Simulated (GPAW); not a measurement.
# How AlN absorbs light

AlN in the cubic space group F4̄3m, with a = 4.368 Å. The response was computed with LDA in GPAW, in the random-phase approximation with local fields, on a mesh of 20 × 20 × 20 k-points, with Lorentzian lines of 0.20 eV full width, widened afterwards by a Gaussian of 0.37 eV to dampen the ripples of the k-mesh. The curve follows from the dielectric function.

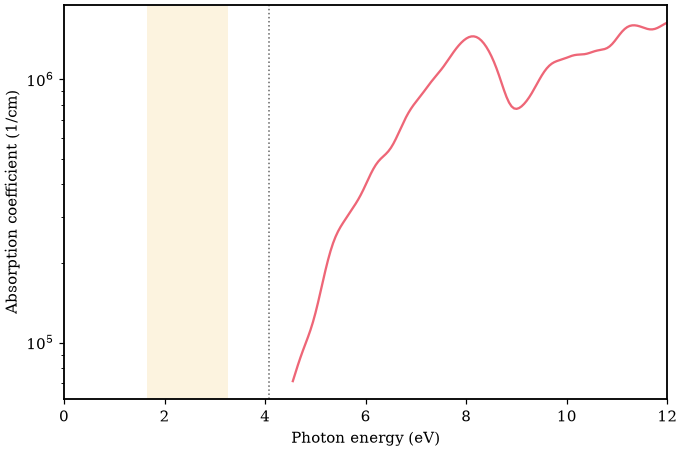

The dotted line marks the smallest vertical gap on the mesh, 4.08 eV. The absorption curve is drawn from 4.5 eV on, since nearer the gap the width of the lines shapes it. At 5.5 eV the coefficient is 280000 per cm, so the intensity falls to 1/e within 36.3 nm. Visible light is shaded.

Small bumps, above all near the onset, can be left over from the k-mesh. Excitons are missing, so measured absorption is stronger near its onset. The smallest gap of all, 3.17 eV on the mesh, is indirect; the weak absorption that sets in there needs phonons and is missing here. LDA as a rule gives too small gaps, so direct absorption probably starts at a higher energy in the real crystal. This is not the usual form of AlN, which has the space group P6₃mc.

Wall times in the study that this comes from, which may hold more runs than are used here (GPAW, LDA, AlN, 2 atoms, cutoff 450 eV), all on 1 thread of AMD EPYC 7B13 (Zen 3), shared host:

| run | k-mesh | local-field cutoff | wall time |
| --- | --- | --- | --- |
| SCF | 9×9×9 | – | 3.3 s |
| states at fixed density | 20×20×20 | – | 26 s |
| dielectric function | 20×20×20 | 120 eV | 7.6 s |

Each time is that of one step. Some steps read the files of earlier runs, which need not all be listed here.
